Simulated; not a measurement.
**SiH₂F (doublet): correlated methods under varied settings at a displaced geometry (v2)**

Aim: run SiH₂F (doublet) at one geometry under a spread of methods and options, and see what each costs and gives.

The runs use an electronic-structure code, Gaussian basis; the settings change from run to run.

36 further runs of the same task are left out: 13 for a known fault of the program, 8 that didn't finish, 15 set aside as unsound or not needed. Runs told in other sessions of the task aren't counted.

## (1) The system

The geometry is a PBE0/def2-TZVP stationary point (not a proven minimum) with its atoms shifted at random (size 0.100 Å).

4 atoms, charge 0, spin multiplicity 2.

Atoms are counted from 1 here; the program's logs count them from 0.

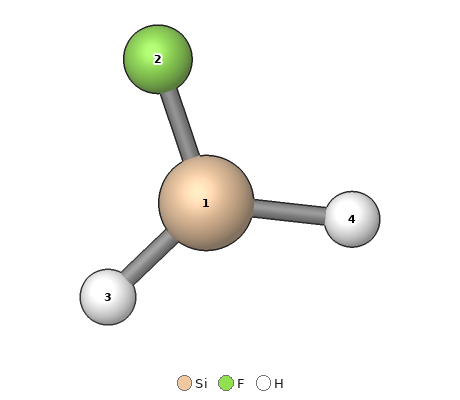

The structure; silicon light orange, fluorine green, hydrogen white; atoms are numbered from 1 in the order of the file.

## (2) NEVPT2(3,6)/cc-pVDZ

in.yaml reads:

```yaml
crystal:
  periodic: [false, false, false]
  atoms:
    - {symbol: Si, position_ang: [0.065713, -0.001118, 0.588067]}
    - {symbol: F, position_ang: [-0.099161, 0.007256, -0.999760]}
    - {symbol: H, position_ang: [-0.022541, 1.296226, 1.219979]}
    - {symbol: H, position_ang: [0.060568, -1.401832, 1.238193]}
basis:
  gaussian: {orbitals: cc-pVDZ}
magnetization: {spin_polarized: false, initial_magnetization: 1}
correlation: {method: sc_nevpt2, electrons: outside_noble_gas, active_space: {window: {electrons: 3, orbitals: 6}, states: [{multiplicity: 2, weights: [0.5, 0.5, 1, 1]}], root: 2}}
accuracy: high
scf: {lower_state_search: off}
```

Started as:

```sh
$ dft run in.yaml --threads 1 --pin off --events-out ev --progress --plain --max-ram 2393MiB
```

Log:

```text
Functional definition: HF
  name "HF"
  cite "Fock, Z. Phys. 61, 126 (1930) doi:10.1007/BF01340294"
  parent pbe
  exchange = exact_x
  correlation = 0
these checks for a lower state are left out or cut short: stability, starts, cluster_reference, orbital_swaps, neighbouring_geometries, increment
856 factors; integrals over basis functions are off by at most 3.3e-9 eV
mean field evaluation 1: about -10597.7039 eV, gradient 2.3e1 eV
mean field evaluation 2: about -10597.7318 eV, gradient 2.3e1 eV
mean field evaluation 4: about -10598.9627 eV, gradient 1.6e0 eV
mean field evaluation 8: about -10598.9842 eV, gradient 2.2e-1 eV
mean field evaluation 16: about -10598.9865 eV, gradient 2.2e-8 eV
mean field -10598.98651184 eV, -389.5055700591 hartree, gradient 6.4e-8 eV, S^2 0.750000; 0 other end points of the search recorded, 0 dependent functions left out
reference -10598.98651184 eV, -389.5055700591 hartree; 13, 12 occupied and 29, 30 virtual orbitals, 856 factors
state -10599.41125137 eV, -389.5211789489 hartree
state -10596.30807040 eV, -389.4071391517 hartree
state -10595.62989903 eV, -389.3822168135 hartree
state -10592.20590210 eV, -389.2563872472 hartree
state -10599.41125137 eV, -389.5211789489 hartree; corrected -10606.71650892 eV, -389.7896422121 hartree
state -10596.30807040 eV, -389.4071391517 hartree; corrected -10603.73563035 eV, -389.6800969451 hartree
state -10595.62989903 eV, -389.3822168135 hartree; corrected -10602.98931147 eV, -389.6526702321 hartree
state -10592.20590210 eV, -389.2563872472 hartree; corrected -10599.56618080 eV, -389.5268725005 hartree
Total energy: -10602.98931147 eV, -389.6526702321 hartree
Checks for a lower state left out: stability, starts, cluster_reference, orbital_swaps, neighbouring_geometries, increment
```

It took 3.9 s on 1 thread of Arm Neoverse N1, shared host.

From the report: 90 determinants; active occupations (of the averaged states) 1.92, 0.34, 0.30, 0.22, 0.20, 0.01.

## (3) MP2 on UHF/cc-pVDZ

in.yaml reads:

```yaml
crystal:
  periodic: [false, false, false]
  atoms:
    - {symbol: Si, position_ang: [0.065713, -0.001118, 0.588067]}
    - {symbol: F, position_ang: [-0.099161, 0.007256, -0.999760]}
    - {symbol: H, position_ang: [-0.022541, 1.296226, 1.219979]}
    - {symbol: H, position_ang: [0.060568, -1.401832, 1.238193]}
basis:
  gaussian: {orbitals: cc-pVDZ}
magnetization: {spin_polarized: true, initial_magnetization: 1}
correlation: {method: mp2, electrons: all}
scf: {lower_state_search: off}
output: {forces: true}
```

Same command.

Log, shortened:

```text
Functional definition: HF
  name "HF"
  cite "Fock, Z. Phys. 61, 126 (1930) doi:10.1007/BF01340294"
  parent pbe
[...]
398 factors; integrals over basis functions are off by at most 1.2e-3 eV
[...]
mean field -10599.07857407 eV, -389.5089532837 hartree, gradient 2.7e-6 eV, S^2 0.767321; 0 other end points of the search recorded, 0 dependent functions left out
reference -10599.07857407 eV, -389.5089532837 hartree; 13, 12 occupied and 29, 30 virtual orbitals, 398 factors
second order -7.73700194 eV of doubles, -0.00000000 eV of singles
[...]
Total energy: -10606.81557601 eV, -389.7932828605 hartree
Atom 0 at     0.065713    -0.001118     0.588067 Å, force     1.636137    -1.583505     2.410235 eV/Å
Atom 1 at    -0.099161     0.007256    -0.999760 Å, force    -0.620657    -0.014420    -2.159679 eV/Å
Atom 2 at    -0.022541     1.296226     1.219979 Å, force    -0.537427     0.324451     0.267959 eV/Å
Atom 3 at     0.060568    -1.401832     1.238193 Å, force    -0.478053     1.273474    -0.518514 eV/Å
Dipole moment:    -0.062556     0.008700     0.287113 e Å
Checks for a lower state left out: starts, cluster_reference, orbital_swaps, neighbouring_geometries, increment
```

Wall time 0.9 s (1 thread of Arm Neoverse N1, shared host).

From the report: ⟨S²⟩ of the determinant 0.767 (pure doublet: 0.75).

## (4) BCCD on UHF/cc-pVDZ

in.yaml: that of step 3 with these lines changed.

```diff
@@ -10,4 +10,2 @@
 magnetization: {spin_polarized: true, initial_magnetization: 1}
-correlation: {method: mp2, electrons: all}
-scf: {lower_state_search: off}
-output: {forces: true}
+correlation: {method: bccd, electrons: outside_noble_gas}
```

Launched as before.

Log, shortened:

```text
Functional definition: HF
  name "HF"
  cite "Fock, Z. Phys. 61, 126 (1930) doi:10.1007/BF01340294"
  parent pbe
[...]
398 factors; integrals over basis functions are off by at most 1.2e-3 eV
[...]
mean field -10599.07857407 eV, -389.5089532837 hartree, gradient 2.7e-6 eV, S^2 0.767321; 1 other end points of the search recorded, 0 dependent functions left out
determinant -10599.07857407 eV, -389.5089532837 hartree, with singles and doubles -10607.15017747 eV, -389.8055792374 hartree
determinant -10595.83127990 eV, -389.3896174241 hartree, with singles and doubles -10604.18423328 eV, -389.6965827988 hartree
6 core orbitals not correlated: weight in the atoms' cores, before any rotation towards them, 1.000 or more for the frozen orbitals, at most 0.000 for the correlated occupied ones
reference -10599.07857407 eV, -389.5089532837 hartree; 7, 6 occupied and 29, 30 virtual orbitals, 398 factors
second order -7.48990189 eV of doubles, -0.00000000 eV of singles
cycle   1  -8.05479671 eV  change    1.7e-2 eV  update   8.5e-3
[...]
cycle   9  -8.05438828 eV  change   -2.5e-7 eV  update   1.0e-5
Total energy: -10607.13296235 eV, -389.8049465934 hartree
```

Run time: 2.4 s. Hardware: 1 thread of Arm Neoverse N1, shared host.

From the report: ⟨S²⟩ of the determinant 0.767 (pure doublet: 0.75); correlation -8.0544 eV; largest double amplitude 0.05.

## (5) CCSD(T) on ROHF/cc-pVDZ

in.yaml: that of step 4 with these lines changed.

```diff
@@ -9,3 +9,4 @@
   gaussian: {orbitals: cc-pVDZ}
-magnetization: {spin_polarized: true, initial_magnetization: 1}
-correlation: {method: bccd, electrons: outside_noble_gas}
+magnetization: {spin_polarized: false, initial_magnetization: 1}
+correlation: {method: ccsd_t, electrons: outside_noble_gas, diis_vectors: 4}
+output: {forces: true}
```

The command is unchanged.

Log, shortened:

```text
Functional definition: HF
  name "HF"
  cite "Fock, Z. Phys. 61, 126 (1930) doi:10.1007/BF01340294"
  parent pbe
[...]
398 factors; integrals over basis functions are off by at most 1.2e-3 eV
[...]
mean field -10598.98638821 eV, -389.5055655156 hartree, gradient 1.6e-6 eV, S^2 0.750000; 1 other end points of the search recorded, 0 dependent functions left out
[...]
determinant -10598.98638821 eV, -389.5055655156 hartree, with singles and doubles -10607.14747324 eV, -389.8054798589 hartree
determinant -10595.71502292 eV, -389.3853450589 hartree, with singles and doubles -10604.18343870 eV, -389.6965535985 hartree
6 core orbitals not correlated: weight in the atoms' cores, before any rotation towards them, 1.000 or more for the frozen orbitals, at most 0.000 for the correlated occupied ones
reference -10598.98638821 eV, -389.5055655156 hartree; 7, 6 occupied and 29, 30 virtual orbitals, 398 factors
second order -7.53163967 eV of doubles, -0.04456904 eV of singles
cycle   1  -8.16214615 eV  change   -1.1e-3 eV  update   1.8e-3
[...]
cycle  11  -8.16249554 eV  change   -5.6e-7 eV  update   8.3e-7
perturbative correction -0.14214711 eV, -0.0052238100 hartree
[...]
Total energy: -10607.29103085 eV, -389.8107555038 hartree
Atom 0 at     0.065713    -0.001118     0.588067 Å, force     1.465104    -1.536955     2.397746 eV/Å
Atom 1 at    -0.099161     0.007256    -0.999760 Å, force    -0.576070    -0.010859    -2.242592 eV/Å
Atom 2 at    -0.022541     1.296226     1.219979 Å, force    -0.475632     0.441000     0.302787 eV/Å
Atom 3 at     0.060568    -1.401832     1.238193 Å, force    -0.413402     1.106813    -0.457941 eV/Å
Dipole moment:    -0.051083     0.008051     0.287560 e Å
```

Run time: 6 s. Hardware: 1 thread of Arm Neoverse N1, shared host.

From the report: correlation -8.3046 eV; T1 0.022; largest double amplitude 0.06.

## (6) CCSD(T) on ROHF/cc-pVDZ

in.yaml: that of step 5 with these lines changed.

```diff
@@ -8,5 +8,4 @@
 basis:
-  gaussian: {orbitals: cc-pVDZ}
+  gaussian: {orbitals: cc-pVDZ, point_charges: [{charge: -0.50, position_ang: [3.244, 0.443, 0.502]}]}
 magnetization: {spin_polarized: false, initial_magnetization: 1}
-correlation: {method: ccsd_t, electrons: outside_noble_gas, diis_vectors: 4}
-output: {forces: true}
+correlation: {method: ccsd_t, electrons: all}
```

The command is unchanged.

Log, shortened:

```text
Functional definition: HF
  name "HF"
  cite "Fock, Z. Phys. 61, 126 (1930) doi:10.1007/BF01340294"
  parent pbe
[...]
398 factors; integrals over basis functions are off by at most 1.2e-3 eV
[...]
mean field -10598.97566821 eV, -389.5051715629 hartree, gradient 1.9e-6 eV, S^2 0.750000; 1 other end points of the search recorded, 0 dependent functions left out
determinant -10598.97566821 eV, -389.5051715629 hartree, with singles and doubles -10607.39279253 eV, -389.8144951765 hartree
determinant -10595.54322920 eV, -389.3790317558 hartree, with singles and doubles -10604.04215566 eV, -389.6913615424 hartree
reference -10598.97566821 eV, -389.5051715629 hartree; 13, 12 occupied and 29, 30 virtual orbitals, 398 factors
second order -7.78933340 eV of doubles, -0.05611530 eV of singles
cycle   1  -8.41773654 eV  change   -6.1e-4 eV  update   1.6e-3
[...]
cycle   7  -8.41796844 eV  change    1.0e-5 eV  update   8.2e-6
perturbative correction -0.14674075 eV, -0.0053926231 hartree
Total energy: -10607.54037740 eV, -389.8199188204 hartree
```

Run time: 7 s. Hardware: 1 thread of Arm Neoverse N1, shared host.

From the report: correlation -8.5647 eV; T1 0.014; largest double amplitude 0.06.

## (7) BCCD(T) on UHF/6-31++G**

in.yaml reads:

```yaml
crystal:
  periodic: [false, false, false]
  atoms:
    - {symbol: Si, position_ang: [0.065713, -0.001118, 0.588067]}
    - {symbol: F, position_ang: [-0.099161, 0.007256, -0.999760]}
    - {symbol: H, position_ang: [-0.022541, 1.296226, 1.219979]}
    - {symbol: H, position_ang: [0.060568, -1.401832, 1.238193]}
basis:
  gaussian: {orbitals: "6-31++G**"}
magnetization: {spin_polarized: true, initial_magnetization: 1}
correlation: {method: bccd_t, electrons: valence}
accuracy: high
scf: {lower_state_search: light}
```

The command is unchanged.

Log, shortened:

```text
Functional definition: HF
  name "HF"
  cite "Fock, Z. Phys. 61, 126 (1930) doi:10.1007/BF01340294"
  parent pbe
[...]
1020 factors; integrals over basis functions are off by at most 3.8e-9 eV
[...]
mean field -10598.99090377 eV, -389.5057314594 hartree, gradient 2.9e-8 eV, S^2 0.767186; 1 other end points of the search recorded, 0 dependent functions left out
determinant -10598.99090377 eV, -389.5057314594 hartree, with singles and doubles -10606.56694291 eV, -389.7841457628 hartree
determinant -10595.96965476 eV, -389.3947026061 hartree, with singles and doubles -10603.86167266 eV, -389.6847289147 hartree
6 core orbitals not correlated: weight in the atoms' cores, before any rotation towards them, 1.000 or more for the frozen orbitals, at most 0.000 for the correlated occupied ones
reference -10598.99090377 eV, -389.5057314594 hartree; 7, 6 occupied and 41, 42 virtual orbitals, 1020 factors
second order -7.09737240 eV of doubles, -0.00000000 eV of singles
cycle   1  -7.53839841 eV  change   -1.8e-1 eV  update   2.7e-2
[...]
cycle  25  -7.55441233 eV  change   2.6e-10 eV  update  7.8e-10
perturbative correction -0.18661213 eV, -0.0068578693 hartree
Total energy: -10606.73192823 eV, -389.7902088613 hartree
```

It took 15 s on 1 thread of Arm Neoverse N1, shared host; peak memory 0.31 GiB.

From the report: ⟨S²⟩ of the determinant 0.767 (pure doublet: 0.75); correlation -7.7410 eV; largest double amplitude 0.04.

## (8) All runs side by side

Where basis and cores are those of an earlier UCCSDT(Q)/cc-pVDZ run (-10607.3234 eV), and the records show the same count of frozen orbitals and kind of state, the miss against it is given; a blank cell means that this couldn't be shown.

| level | correlated | functions | energy (eV) | from UCCSDT(Q) (meV) | time |
| --- | --- | --- | --- | --- | --- |
| NEVPT2(3,6)/cc-pVDZ (excited root 2 of an average) | outside noble gas | 42 | -10602.9893 |  | 3.9 s |
| MP2 on UHF/cc-pVDZ | all | 42 | -10606.8156 |  | 0.9 s |
| BCCD on UHF/cc-pVDZ | outside noble gas | 42 | -10607.1330 | 190.4 | 2.4 s |
| CCSD(T) on ROHF/cc-pVDZ | outside noble gas | 42 | -10607.2910 | 32.3 | 6 s |
| CCSD(T) on ROHF/cc-pVDZ (beside a point charge) | all | 42 | -10607.5404 |  | 7 s |
| BCCD(T) on UHF/6-31++G** | valence | 54 | -10606.7319 |  | 15 s |

## (9) What came out

```
quantity                           value
    runs                               6
quickest       MP2 on UHF/cc-pVDZ, 0.9 s
 slowest  BCCD(T) on UHF/6-31++G**, 15 s
```

What this shows: Total energies in different bases, with other cores or another treatment of relativity can't be set against each other. BCCD(T) on UHF/6-31++G** took 16 times as long as MP2 on UHF/cc-pVDZ; the jobs differ in more than the method. Among the correlated runs with a miss given, it spans +32 to +190 meV.
